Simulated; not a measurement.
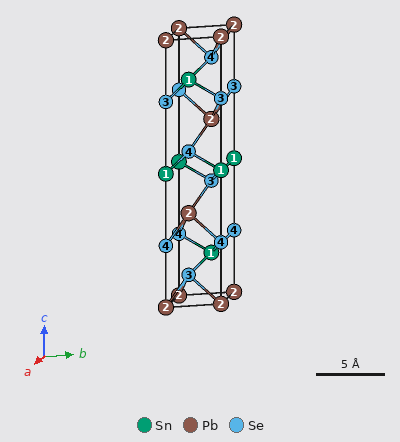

Figure 1. The structure (ball-and-stick view of the cell 3 times as large as that of the calculation, set on its symmetry axes, seen slightly off an axis; atoms are numbered from 1 in the order of the input).

## Single-point calculation, with input and output: SnPbSe₂

- system: SnPbSe₂ (R-3m, 4 atoms in the cell)
- method: DFT PBEsol, scalar-relativistic, plane waves, PAW, no spin polarisation

The structure derives from a Materials Project entry. It belongs to a series of runs on one base structure; here: a random strain and shift of atoms within the space group. Figures and captions count atoms from 1; the log counts them from 0 in places.

The input:
```yaml
crystal:
  lattice:
    - [2.1231830305, 1.2258202942, 6.7219294983]
    - [-2.1231830305, 1.2258202942, 6.7219294983]
    - [0.0, -2.4516405884, 6.7219294983]
  atoms:
    - { symbol: Sn, position: [0.5, 0.5, 0.5] }
    - { symbol: Pb, position: [0.0, 0.0, 0.0] }
    - { symbol: Se, position: [0.7692888049, 0.7692888049, 0.7692888049] }
    - { symbol: Se, position: [0.2307111951, 0.2307111951, 0.2307111951] }
basis:
  ecutwfc: 420
kpoints:
  mp_grid: { grid: [12, 12, 12] }
hamiltonian:
  xc: pbesol
scf:
  occupations: { method: gaussian, width: 0.1 }
output:
  forces: true
  stress: true
  eigenvalues: true
  populations: true
```

Machine: 1 thread of an x86-64 CPU, shared host.

Command:
```bash
dft run input.yaml --threads 1 --pin off --max-ram 1331MiB --backend cpu --events-out ev --progress --plain --runs-dir out
```

The program's output:
```
basis.fft_grid_basis auto: the FFT boxes are laid along the combinations [[1, 0, -1], [0, 1, -1], [0, 0, 1]] of the cell's own vectors, 4.246, 4.246 and 7.155 Å long. The dense box has 30×30×48 points. Along the cell's own vectors, as sized, it would have 48×48×48, 2.56 times as many. Of the 12 symmetry operations that the crystal satisfies within crystal.symmetry.tolerance (time reversal apart; of a slab, those that keep its plane) the dense box along the cell's own vectors carries 12, and the one as laid loses 8 of those. basis.fft_grid_basis: typed keeps the cell's own vectors: state it where this run's energies or levels are differenced outside the engine with another run's, or held beside a run that keeps those vectors.
Engine: dft, x86_64-unknown-linux-gnu
Pseudopotentials: kind: paw
Pseudopotential: Sn, paw, valence charge 14, recommended cutoff 420 eV (normal), Sn.paw
Pseudopotential: Pb, paw, valence charge 14, recommended cutoff 420 eV (normal), Pb.paw
Pseudopotential: Se, paw, valence charge 16, recommended cutoff 420 eV (normal), Se.paw
Functional definition: PBEsol
  exchange = pbesol_x
  correlation = pbesol_c
Crystal: 4 atoms, lattice volume = 104.969 Å³
Basis set: ecut = 420 eV, 2039 PW (Γ), FFT grids on a1−a3, a2−a3, a3, exchange–correlation on 60×60×96 points (8 copies of the dense FFT grid, shifted against one another)
Bands: 36, of which v1, the nominal top of the filled ones, is band 30 counted from 1 (29 counted from 0)
Symmetry: 12 space group operations
Space group: R-3m (ITA 166), of the structure as read, at distance tolerance 4.7e-5 Å
k-points: 189 of 1728
Non-local potential: Sn, projectors of the file, l = 0: 2, l = 1: 2, l = 2: 2, l = 3: 2
Non-local potential: Pb, projectors of the file, l = 0: 2, l = 1: 2, l = 2: 2, l = 3: 2
Non-local potential: Se, projectors of the file, l = 0: 2, l = 1: 2, l = 2: 3, l = 3: 1
PAW form: soft (Blöchl's): semilocal exchange-correlation on the pseudo side does not see the compensation charge
PAW frozen core: Sn, regenerated for the run's functional, and the local potential with it (the file was generated under x = pbe(κ = 0.804, μ = 0.2195149727645171), c = pbe(β = 0.06672455060314922))
PAW frozen core: Pb, regenerated for the run's functional, and the local potential with it (the file was generated under x = pbe(κ = 0.804, μ = 0.2195149727645171), c = pbe(β = 0.06672455060314922))
PAW frozen core: Se, regenerated for the run's functional, and the local potential with it (the file was generated under x = pbe(κ = 0.804, μ = 0.2195149727645171), c = pbe(β = 0.06672455060314922))
PAW one-centre angular grid: Sn, 590 points (default); XC on 64 Gauss nodes
PAW one-centre angular grid: Pb, 590 points (default); XC on 64 Gauss nodes
PAW one-centre angular grid: Se, 590 points (default); XC on 64 Gauss nodes
Initial density: superposition of atomic densities (neutral atoms: chi_scale 0, normalization atom), corrected by the library's trained network
Initial wavefunctions: pseudopotential atomic-orbital guess
Functional: x = pbesol(κ = 0.804, μ = 0.12345679012345678), c = pbesol(β = 0.046)
SCF iter   1: F=—  HF=-28554.352498 eV  |F-HF|=—  |Δ(HF+E_count)|=         —  Δρ=3.59e-3  dr2=3.84e-2  ethr=1.77e-3  ⟨swp⟩=7.5  Hψ=28525  notcnv=0
preconditioner: auto → Kerker (q_TF=auto, 2.485 Å⁻¹)  [metal: Δε(μ)=0.038 eV  Ē_g=15.712 eV  σ=0.100 eV  W_gap=0.21  n_scr=28 (ndim 8)  ℏωp=22.9 eV  f_vac=0.014  D(μ)=0.38/eV (n_scr^D=0)]
SCF iter   2: F=—  HF=-28554.344274 eV  |F-HF|=—  |Δ(HF+E_count)|=   8.22e-3  Δρ=1.97e-3  dr2=1.35e-2  ethr=6.40e-5  ⟨swp⟩=1.1  Hψ=8326  notcnv=0  defer=1
SCF iter   3: F=—  HF=-28554.341920 eV  |F-HF|=—  |Δ(HF+E_count)|=   2.35e-3  Δρ=6.20e-4  dr2=2.15e-3  ethr=2.25e-5  ⟨swp⟩=1.6  Hψ=7170  notcnv=0  defer=6
SCF iter   4: F=—  HF=-28554.341572 eV  |F-HF|=—  |Δ(HF+E_count)|=   3.48e-4  Δρ=3.20e-4  dr2=3.92e-4  ethr=3.59e-6  ⟨swp⟩=2.1  Hψ=7488  notcnv=0  defer=6
SCF iter   5: F=—  HF=-28554.341525 eV  |F-HF|=—  |Δ(HF+E_count)|=   4.76e-5  Δρ=1.05e-4  dr2=2.41e-5  ethr=6.53e-7  ⟨swp⟩=2.0  Hψ=7970  notcnv=0  defer=6
SCF iter   6: F=—  HF=-28554.341527 eV  |F-HF|=—  |Δ(HF+E_count)|=   1.73e-6  Δρ=4.19e-5  dr2=2.93e-6  ethr=4.01e-8  ⟨swp⟩=2.0  Hψ=12175  notcnv=0  defer=6
SCF iter   7: F=—  HF=-28554.341525 eV  |F-HF|=—  |Δ(HF+E_count)|=   1.08e-6  Δρ=1.72e-5  dr2=5.09e-7  ethr=4.88e-9  ⟨swp⟩=2.0  Hψ=12172  notcnv=0  defer=6
SCF iter   8: F=-28554.341525 eV  HF=-28554.341526 eV  |F-HF|=3.17e-8  |Δ(HF+E_count)|=   6.76e-8  Δρ=6.69e-6  dr2=7.11e-8  ethr=1.67e-10  ⟨swp⟩=9.7  Hψ=31183  notcnv=0
SCF 1 converged in 8 iterations: F = -28554.341525 eV  dr2 = 7.11e-8
  greatest PAW one-centre occupation: 1.000 electrons in one spin orbital (limit 2), on the Se atom at site 3 (counted from 0), in its partial waves of l = 2
SCF converged after 8 iterations
Free energy (F): -28554.341525 eV
Harris-Foulkes:  -28554.341526 eV  (|F-HF|=3.17e-8)
Internal energy: -28554.339620 eV  (E = F + TS)
E sigma→0 (E₀):  -28554.340573 eV
Entropy (-TS):   -0.001905 eV (-0.476 meV/atom)
Fermi energy:    10.241707 eV
--- Per-component energies (eV) ---
  E_band       = -862.004630
  E_kinetic    = 714.145290
  E_local      = -6953.660907  (includes V_loc(G=0)·N_el)
  E_nonlocal   = -863.956903
  E_hartree    = 3458.718541
  E_xc         = -807.880295
  E_vxc        = -429.221171  (∫ρ·V_xc dr)
  E_paw        = -18051.860925  (= ΣΔE_a)
  E_vpaw       = -246.743697  (= ΣTr[D̂ρ^β])
  E_aug_tail   = -0.001129  (compensation charges beyond the density's cutoff)
  E_ewald      = -6052.207149
  E_core_change = 2.363857  (= ΣΔE_core)
  E_smearing   = -0.001905  (= −TS)
  E_closure    = -0.000000  (closes the sum)
  Σ components = -28554.341525   (vs F -28554.341525, Δ=0.00e0)
--- Forces (eV/Å), atoms counted from 1 ---
  atom   1  Sn     0.00000000     0.00000000     0.00000000
  atom   2  Pb     0.00000000    -0.00000000     0.00000000
  atom   3  Se    -0.00000000    -0.00000000    -1.91838564
  atom   4  Se     0.00000000     0.00000000     1.91838564
  max |Σ_I F_I| component: 6.66e-16 eV/Å
--- Stress (GPa, compression-positive) ---
        4.251014       0.000000       0.000000
        0.000000       4.251014       0.000000
        0.000000       0.000000       3.395939
  P = ⅓ Tr σ = 3.9660 GPa (39.660 kbar)
--- Band table (eV; the first three rows and the last of 189) ---
  k-point 0: bands = ["-37.8537", "-37.8537", "-37.8537", "-37.8537", "-37.8348", "-37.8348", "-37.8339", "-37.8339", "-37.8263", "-37.8262", "-11.4612", "-11.4612", "-11.4452", "-11.4170", "-11.4170", "-7.1687", "-7.1687", "-7.1556", "-7.1365", "-7.1365", "-4.6142", "-3.0079", "0.9624", "4.8312", "7.3257", "7.3257", "7.5975", "7.5997", "7.5997", "9.7416", "10.2294", "11.2606", "11.2606", "14.2781", "14.6052", "14.6052"]
  k-point 1: bands = ["-37.8538", "-37.8537", "-37.8537", "-37.8537", "-37.8348", "-37.8348", "-37.8339", "-37.8339", "-37.8263", "-37.8262", "-11.4635", "-11.4606", "-11.4441", "-11.4173", "-11.4164", "-7.1697", "-7.1659", "-7.1539", "-7.1393", "-7.1369", "-4.5615", "-2.9836", "1.0205", "4.5160", "6.7715", "7.0668", "7.6464", "7.7248", "7.9817", "9.4333", "10.4740", "11.4123", "11.9144", "13.7529", "14.2360", "14.4690"]
  k-point 2: bands = ["-37.8538", "-37.8537", "-37.8537", "-37.8537", "-37.8348", "-37.8347", "-37.8340", "-37.8339", "-37.8263", "-37.8262", "-11.4697", "-11.4592", "-11.4413", "-11.4179", "-11.4144", "-7.1733", "-7.1583", "-7.1496", "-7.1459", "-7.1381", "-4.4059", "-2.9209", "1.1787", "3.8554", "5.8851", "6.6701", "7.7718", "7.8684", "7.9870", "9.4200", "10.9798", "11.8094", "12.3606", "13.1397", "14.0645", "14.2736"]
  k-point 188: bands = ["-37.8537", "-37.8537", "-37.8537", "-37.8537", "-37.8348", "-37.8348", "-37.8339", "-37.8339", "-37.8263", "-37.8262", "-11.4612", "-11.4612", "-11.4451", "-11.4170", "-11.4170", "-7.1688", "-7.1688", "-7.1538", "-7.1365", "-7.1365", "-4.4509", "-3.3625", "1.6338", "3.9707", "7.3608", "7.3608", "7.4877", "7.4877", "8.3152", "9.5370", "10.8008", "12.4792", "12.4792", "12.5400", "12.6481", "12.6481"]
--- Löwdin populations: 4 sites ---
  site symbol       q [e]
     0     Sn     13.6133
     1     Pb     13.6997
     2     Se     16.2665
     3     Se     16.2665
  spilling = 0.002568 (of n_electrons = 60.000000)
```

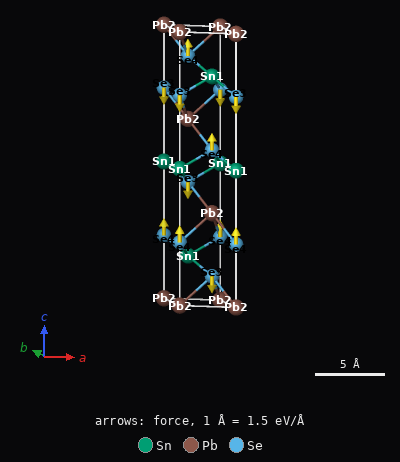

Figure 2. Forces on the atoms as yellow arrows (ball-and-stick view of the cell 3 times as large as that of the calculation, set on its symmetry axes, seen slightly off an axis; atoms are numbered from 1 in the order of the input). The largest act on Se3, Se4 (1.92 eV/Å). The geometry is not a stationary point of this energy.

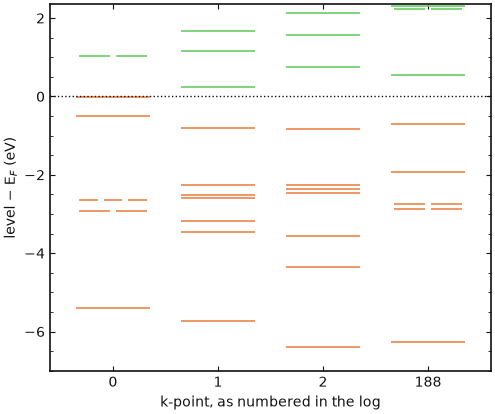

Figure 3. Kohn–Sham levels near the Fermi level (dotted) at the few k-points that the log prints; levels within 0.02 eV of each other stand side by side. The system is metallic on the full mesh.

Summary:

| quantity | value |
| --- | --- |
| outcome | converged |
| space group (tolerance 0.01 Å) | R-3m (166) |
| electrons treated | 60 |
| free energy | −28554.3415 eV |
| Fermi energy | 10.242 eV |
| gap on the k-point mesh | none (metallic) |
| pressure | 3.97 GPa |
| largest force (length of the vector) | 1.918 eV/Å |
| wall time | 92 s |
| peak memory | 0.73 GiB |

Remarks:

Spin–orbit coupling is left out, which matters for Pb.
